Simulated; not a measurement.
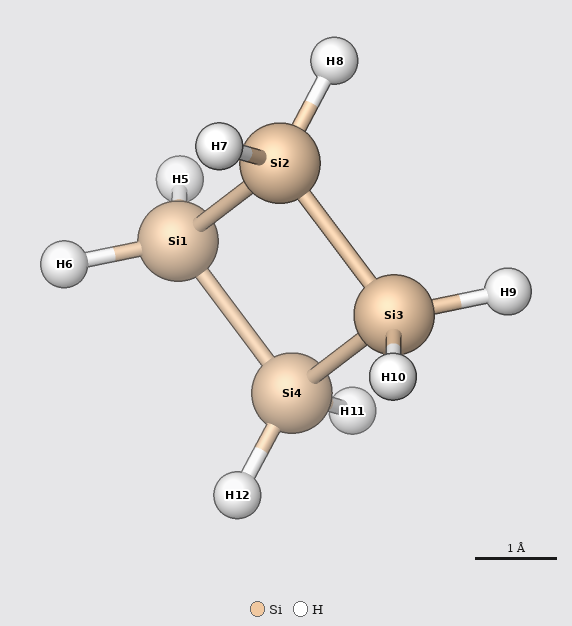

The structure as given in the input (ball-and-stick view, seen at a tilt; atoms are numbered from 1 in the order of the input). Bond lengths as drawn: H–Si 1.49 Å and Si–Si 2.36 Å.

Molecular dynamics, with input and output: Si4H8 (part 1 of 2)

Si4H8, SMILES [SiH2]1[SiH2][SiH2][SiH2]1, computed with RKS revPBE/6-31G*.

The geometry comes from this level: PBE0-D4/def2-TZVP. Figures and captions count atoms from 1; the log counts them from 0 in places.

Input file:
```yaml
crystal:
  periodic: [false, false, false]
  atoms:
    - {symbol: Si, position_ang: [-0.258230, -1.504336, 0.682691]}
    - {symbol: Si, position_ang: [1.219633, -0.639451, -0.947730]}
    - {symbol: Si, position_ang: [0.260454, 1.505056, -0.680315]}
    - {symbol: Si, position_ang: [-1.221341, 0.638909, 0.945869]}
    - {symbol: H, position_ang: [0.414895, -2.028118, 1.903846]}
    - {symbol: H, position_ang: [-1.197007, -2.542844, 0.173858]}
    - {symbol: H, position_ang: [1.044683, -1.224283, -2.306394]}
    - {symbol: H, position_ang: [2.659851, -0.719872, -0.576251]}
    - {symbol: H, position_ang: [1.201176, 2.539146, -0.166184]}
    - {symbol: H, position_ang: [-0.409133, 2.035056, -1.900774]}
    - {symbol: H, position_ang: [-1.055355, 1.225281, 2.305017]}
    - {symbol: H, position_ang: [-2.659645, 0.715467, 0.566357]}
basis:
  gaussian: {orbitals: "6-31G*"}
hamiltonian: {xc: {name: revPBE}}
md: {timestep: 0.5 fs, n_steps: 20, ensemble: nvt_langevin, temperature: 500, initial_velocities: maxwell_boltzmann, friction: 0.01, seed: 484}
```

Launch command:
```bash
dft run in.yaml --threads 4 --pin off --events-out ev --progress --plain --max-ram 10444MiB
```

The program's output:
```
Functional definition: revPBE
  name "revPBE"
  cite "Zhang & Yang, Phys. Rev. Lett. 80, 890 (1998) doi:10.1103/PhysRevLett.80.890"
  cite "Perdew, Burke & Ernzerhof, Phys. Rev. Lett. 77, 3865 (1996) doi:10.1103/PhysRevLett.77.3865"
  parameter kappa = 1.245
  parameter beta = 0.06672455060314922
  exchange = pbe_x(kappa = kappa, mu = beta*pi^2/3)
  correlation = pbe_c(beta = beta)
1176 factors; their error is unknown
mean field evaluation 1: about -31630.9118 eV, gradient 1.5e1 eV
mean field evaluation 2: about -31631.5969 eV, gradient 1.1e1 eV
mean field evaluation 4: about -31632.1385 eV, gradient 2.8e-1 eV
mean field evaluation 8: about -31632.0015 eV, gradient 1.1e-1 eV
mean field -31632.00156690 eV, -1162.4546166428 hartree, gradient 5.4e-5 eV, S^2 0.000000; 0 other end points of the search recorded, 0 dependent functions left out
the calculation of the forces begins
reference -31632.00162504 eV, -1162.4546187795 hartree; 32, 32 occupied and 60, 60 virtual orbitals, 1176 factors
md step     0: t =     0.00 fs  T =   458.3 K  F+E_penalty+E_count = -31632.00156690 eV  E_kin = 0.710930 eV  (23 SCF iters)
these checks for a lower state are left out or cut short: starts, cluster_reference, orbital_swaps, neighbouring_geometries, increment
1176 factors; their error is unknown
mean field evaluation 16: about -31632.1413 eV, gradient 2.1e-3 eV
mean field -31632.00397217 eV, -1162.4547050348 hartree, gradient 2.6e-5 eV, S^2 0.000000; 0 other end points of the search recorded, 0 dependent functions left out
[... from here on the field's lines of each further geometry are left out, up to the last ...]
md step     1: t =     0.50 fs  T =   460.3 K  F+E_penalty+E_count = -31632.00397217 eV  E_kin = 0.713940 eV  (26 SCF iters)
md step     2: t =     1.00 fs  T =   467.3 K  F+E_penalty+E_count = -31631.98514965 eV  E_kin = 0.724771 eV  (27 SCF iters)
md step     3: t =     1.50 fs  T =   425.5 K  F+E_penalty+E_count = -31631.94785904 eV  E_kin = 0.659994 eV  (27 SCF iters)
md step     4: t =     2.00 fs  T =   385.4 K  F+E_penalty+E_count = -31631.90006088 eV  E_kin = 0.597757 eV  (27 SCF iters)
md step     5: t =     2.50 fs  T =   340.5 K  F+E_penalty+E_count = -31631.84966898 eV  E_kin = 0.528108 eV  (27 SCF iters)
md step     6: t =     3.00 fs  T =   314.0 K  F+E_penalty+E_count = -31631.80235221 eV  E_kin = 0.487076 eV  (27 SCF iters)
md step     7: t =     3.50 fs  T =   281.9 K  F+E_penalty+E_count = -31631.76462988 eV  E_kin = 0.437249 eV  (27 SCF iters)
md step     8: t =     4.00 fs  T =   274.9 K  F+E_penalty+E_count = -31631.74115103 eV  E_kin = 0.426377 eV  (27 SCF iters)
md step     9: t =     4.50 fs  T =   283.0 K  F+E_penalty+E_count = -31631.73110605 eV  E_kin = 0.438994 eV  (28 SCF iters)
md step    10: t =     5.00 fs  T =   273.1 K  F+E_penalty+E_count = -31631.72995425 eV  E_kin = 0.423630 eV  (28 SCF iters)
md step    11: t =     5.50 fs  T =   282.6 K  F+E_penalty+E_count = -31631.73549371 eV  E_kin = 0.438273 eV  (28 SCF iters)
md step    12: t =     6.00 fs  T =   298.3 K  F+E_penalty+E_count = -31631.74490219 eV  E_kin = 0.462665 eV  (28 SCF iters)
md step    13: t =     6.50 fs  T =   307.3 K  F+E_penalty+E_count = -31631.75457258 eV  E_kin = 0.476635 eV  (27 SCF iters)
md step    14: t =     7.00 fs  T =   316.2 K  F+E_penalty+E_count = -31631.76473368 eV  E_kin = 0.490456 eV  (26 SCF iters)
md step    15: t =     7.50 fs  T =   324.7 K  F+E_penalty+E_count = -31631.77539420 eV  E_kin = 0.503609 eV  (27 SCF iters)
md step    16: t =     8.00 fs  T =   317.6 K  F+E_penalty+E_count = -31631.78423431 eV  E_kin = 0.492568 eV  (27 SCF iters)
md step    17: t =     8.50 fs  T =   328.0 K  F+E_penalty+E_count = -31631.78749464 eV  E_kin = 0.508755 eV  (25 SCF iters)
md step    18: t =     9.00 fs  T =   331.8 K  F+E_penalty+E_count = -31631.78054862 eV  E_kin = 0.514709 eV  (27 SCF iters)
md step    19: t =     9.50 fs  T =   313.1 K  F+E_penalty+E_count = -31631.76223916 eV  E_kin = 0.485587 eV  (27 SCF iters)
the calculation of the forces begins
reference -31631.73450037 eV, -1162.4448021288 hartree; 32, 32 occupied and 60, 60 virtual orbitals, 1176 factors
1176 factors; their error is unknown
mean field -31631.73444318 eV, -1162.4448000270 hartree, gradient 2.5e-5 eV, S^2 0.000000; 1 other end points of the search recorded, 0 dependent functions left out
the calculation of the forces begins
reference -31631.73450037 eV, -1162.4448021288 hartree; 32, 32 occupied and 60, 60 virtual orbitals, 1176 factors
md step    20: t =    10.00 fs  T =   325.5 K  F+E_penalty+E_count = -31631.73444318 eV  E_kin = 0.504827 eV  (26 SCF iters)
```

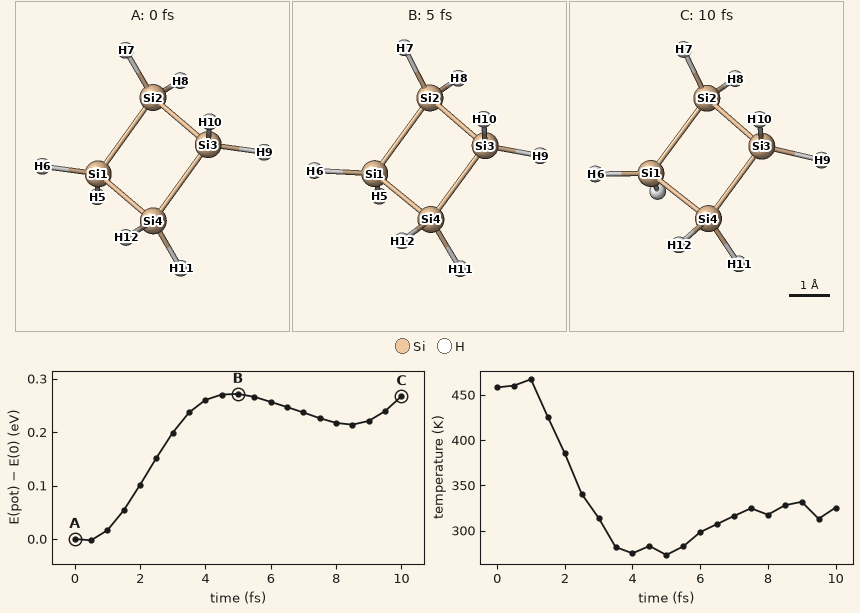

Frames of the molecular dynamics (ball-and-stick, seen at a tilt) above the curves, on which the letters mark them. The trajectory kept here has 21 frames over 10 fs. The temperature starts at 458 K, ranges from 273 to 467 K and averages 311 K over the second half. The potential energy ends 0.267 eV above its first value. After an unweighted best fit of the last frame on the first, the root-mean-square displacement is 0.13 Å, and H9 has moved furthest (0.21 Å).

```
Total energy: -31631.73450037 eV, -1162.4448021288 hartree
Atom 0 at    -0.313139    -1.518503     0.665266 Å, force     0.395430     0.601041     0.233003 eV/Å
Atom 1 at     1.222649    -0.684787    -0.910810 Å, force     0.032263     0.336915    -0.832811 eV/Å
Atom 2 at     0.268954     1.508834    -0.643403 Å, force     1.481963     0.964032    -0.233011 eV/Å
Atom 3 at    -1.148761     0.679007     0.916595 Å, force    -1.579818    -0.315650     0.971440 eV/Å
Atom 4 at     0.532670    -1.944626     1.811356 Å, force    -0.052621    -0.274710     0.395625 eV/Å
Atom 5 at    -1.369623    -2.478158     0.328565 Å, force    -0.279725    -0.630956    -0.218056 eV/Å
Atom 6 at     1.027112    -1.129749    -2.356138 Å, force     0.056443     0.019200     0.265728 eV/Å
Atom 7 at     2.694569    -0.786743    -0.610520 Å, force    -0.046212    -0.132082     0.106243 eV/Å
Atom 8 at     1.183747     2.652073    -0.010162 Å, force    -0.662853    -0.822027    -0.658026 eV/Å
Atom 9 at    -0.365298     1.943403    -1.927360 Å, force    -0.008565     0.222217    -0.101594 eV/Å
Atom 10 at    -0.875186     1.287757     2.256660 Å, force     0.104323     0.007317     0.204173 eV/Å
Atom 11 at    -2.683917     0.771685     0.778860 Å, force     0.559371     0.024702    -0.132715 eV/Å
Dipole moment:    -0.004758    -0.078901    -0.019240 e Å
```

Trajectory as extended XYZ (Å, eV, eV/Å), 21 frames, from step=0 to step=20:
```
12
Properties=species:S:1:pos:R:3:forces:R:3 step=0 time_fs=0.0 energy=-31632.00157 temperature=458.3
Si   -0.2582   -1.5043    0.6827    0.0079   0.0469  -0.0215
Si    1.2196   -0.6395   -0.9477   -0.0371   0.0197   0.0294
Si    0.2605    1.5051   -0.6803   -0.0085  -0.0471   0.0208
Si   -1.2213    0.6389    0.9459    0.0377  -0.0195  -0.0288
H     0.4149   -2.0281    1.9038    0.1133  -0.1303   0.2339
H    -1.1970   -2.5428    0.1739   -0.1725  -0.2211  -0.0731
H     1.0447   -1.2243   -2.3064   -0.0005  -0.1200  -0.2652
H     2.6599   -0.7199   -0.5763    0.2857  -0.0303   0.0417
H     1.2012    2.5391   -0.1662    0.1736   0.2205   0.0750
H    -0.4091    2.0351   -1.9008   -0.1117   0.1316  -0.2330
H    -1.0554    1.2253    2.3050   -0.0013   0.1201   0.2643
H    -2.6596    0.7155    0.5664   -0.2865   0.0296  -0.0435
12
Properties=species:S:1:pos:R:3:forces:R:3 step=1 time_fs=0.5 energy=-31632.00397 temperature=460.3
Si   -0.2619   -1.5045    0.6811    0.0433  -0.2191   0.2064
Si    1.2188   -0.6414   -0.9460    0.0322  -0.0410  -0.1598
Si    0.2607    1.5058   -0.6781   -0.1799  -0.1989  -0.2053
Si   -1.2174    0.6407    0.9434    0.0467   0.0368   0.1949
H     0.4328   -2.0237    1.9182   -0.0685  -0.0222  -0.0637
H    -1.2166   -2.5504    0.1789   -0.0124  -0.0734   0.0107
H     1.0479   -1.2227   -2.3195    0.0115  -0.0430  -0.0784
H     2.6654   -0.7255   -0.5791    0.1922  -0.0287   0.0337
H     1.1901    2.5300   -0.1638    0.3325   0.4067   0.1499
H    -0.4099    2.0265   -1.9106   -0.0543   0.1013  -0.1232
H    -1.0456    1.2312    2.3119   -0.0170   0.0443   0.0941
H    -2.6563    0.7161    0.5752   -0.3263   0.0372  -0.0593
12
Properties=species:S:1:pos:R:3:forces:R:3 step=2 time_fs=1.0 energy=-31631.98515 temperature=467.3
Si   -0.2656   -1.5046    0.6795    0.0703  -0.4625   0.4108
Si    1.2184   -0.6435   -0.9441    0.1035  -0.0959  -0.3443
Si    0.2609    1.5064   -0.6757   -0.3645  -0.3505  -0.4565
Si   -1.2137    0.6427    0.9409    0.0648   0.0879   0.4223
H     0.4505   -2.0199    1.9320   -0.2381   0.0705  -0.3303
H    -1.2366   -2.5579    0.1839    0.1443   0.0688   0.0868
H     1.0502   -1.2208   -2.3327    0.0235   0.0292   0.1044
H     2.6719   -0.7304   -0.5824    0.0948  -0.0278   0.0249
H     1.1790    2.5207   -0.1609    0.4964   0.6001   0.2290
H    -0.4115    2.0185   -1.9214    0.0136   0.0651   0.0063
H    -1.0361    1.2368    2.3194   -0.0323  -0.0302  -0.0752
H    -2.6526    0.7165    0.5849   -0.3764   0.0453  -0.0783
12
Properties=species:S:1:pos:R:3:forces:R:3 step=3 time_fs=1.5 energy=-31631.94786 temperature=425.5
Si   -0.2693   -1.5045    0.6779    0.0840  -0.6873   0.5870
Si    1.2181   -0.6457   -0.9425    0.1613  -0.1374  -0.5129
Si    0.2611    1.5068   -0.6733   -0.5414  -0.4903  -0.7111
Si   -1.2101    0.6448    0.9384    0.0626   0.1339   0.6394
H     0.4674   -2.0173    1.9446   -0.3906   0.1497  -0.5611
H    -1.2573   -2.5652    0.1896    0.2974   0.2057   0.1534
H     1.0513   -1.2179   -2.3455    0.0346   0.0907   0.2689
H     2.6778   -0.7345   -0.5864    0.0116  -0.0291   0.0189
H     1.1678    2.5132   -0.1575    0.6535   0.7841   0.3069
H    -0.4128    2.0115   -1.9324    0.0817   0.0271   0.1406
H    -1.0280    1.2415    2.3275   -0.0452  -0.0986  -0.2363
H    -2.6501    0.7169    0.5948   -0.4094   0.0516  -0.0937
12
Properties=species:S:1:pos:R:3:forces:R:3 step=4 time_fs=2.0 energy=-31631.90006 temperature=385.4
Si   -0.2728   -1.5043    0.6766    0.0819  -0.8849   0.7249
Si    1.2177   -0.6480   -0.9410    0.2133  -0.1614  -0.6434
Si    0.2613    1.5071   -0.6710   -0.6759  -0.6035  -0.9258
Si   -1.2064    0.6467    0.9360    0.0398   0.1806   0.8438
H     0.4830   -2.0147    1.9553   -0.5192   0.2107  -0.7464
H    -1.2780   -2.5721    0.1959    0.4429   0.3337   0.2110
H     1.0518   -1.2141   -2.3564    0.0422   0.1345   0.3952
H     2.6830   -0.7383   -0.5902   -0.0612  -0.0317   0.0145
H     1.1576    2.5086   -0.1538    0.7783   0.9312   0.3694
H    -0.4132    2.0046   -1.9422    0.1357  -0.0013   0.2508
H    -1.0197    1.2467    2.3354   -0.0571  -0.1642  -0.3892
H    -2.6489    0.7176    0.6058   -0.4207   0.0563  -0.1049
12
Properties=species:S:1:pos:R:3:forces:R:3 step=5 time_fs=2.5 energy=-31631.84967 temperature=340.5
Si   -0.2761   -1.5042    0.6756    0.0665  -1.0494   0.8261
Si    1.2175   -0.6503   -0.9397    0.2611  -0.1768  -0.7509
Si    0.2616    1.5072   -0.6688   -0.7570  -0.6879  -1.0883
Si   -1.2027    0.6485    0.9336   -0.0139   0.2194   1.0209
H     0.4971   -2.0115    1.9636   -0.6220   0.2527  -0.8849
H    -1.2975   -2.5790    0.2024    0.5759   0.4491   0.2591
H     1.0512   -1.2104   -2.3656    0.0489   0.1688   0.4987
H     2.6880   -0.7422   -0.5941   -0.1273  -0.0346   0.0106
H     1.1487    2.5066   -0.1497    0.8664   1.0369   0.4135
H    -0.4127    1.9972   -1.9493    0.1707  -0.0158   0.3244
H    -1.0115    1.2526    2.3417   -0.0660  -0.2219  -0.5180
H    -2.6492    0.7180    0.6173   -0.4034   0.0597  -0.1113
12
Properties=species:S:1:pos:R:3:forces:R:3 step=6 time_fs=3.0 energy=-31631.80235 temperature=314.0
Si   -0.2790   -1.5041    0.6747    0.0554  -1.1831   0.9127
Si    1.2175   -0.6529   -0.9381    0.3029  -0.1816  -0.8401
Si    0.2619    1.5072   -0.6665   -0.7738  -0.7257  -1.2025
Si   -1.1991    0.6505    0.9313   -0.0930   0.2467   1.1734
H     0.5109   -2.0085    1.9697   -0.7101   0.2853  -0.9935
H    -1.3149   -2.5853    0.2095    0.6882   0.5447   0.2945
H     1.0497   -1.2073   -2.3728    0.0552   0.1951   0.5803
H     2.6929   -0.7464   -0.5981   -0.1879  -0.0372   0.0078
H     1.1426    2.5066   -0.1446    0.9039   1.0860   0.4311
H    -0.4111    1.9908   -1.9544    0.1934  -0.0224   0.3743
H    -1.0035    1.2583    2.3468   -0.0727  -0.2702  -0.6242
H    -2.6510    0.7179    0.6290   -0.3614   0.0625  -0.1138
```

Time and hardware: the run behind this (12 atoms in its input) took 21 s on 4 threads of AMD EPYC 7B13. The host was shared, and the program was a development build.
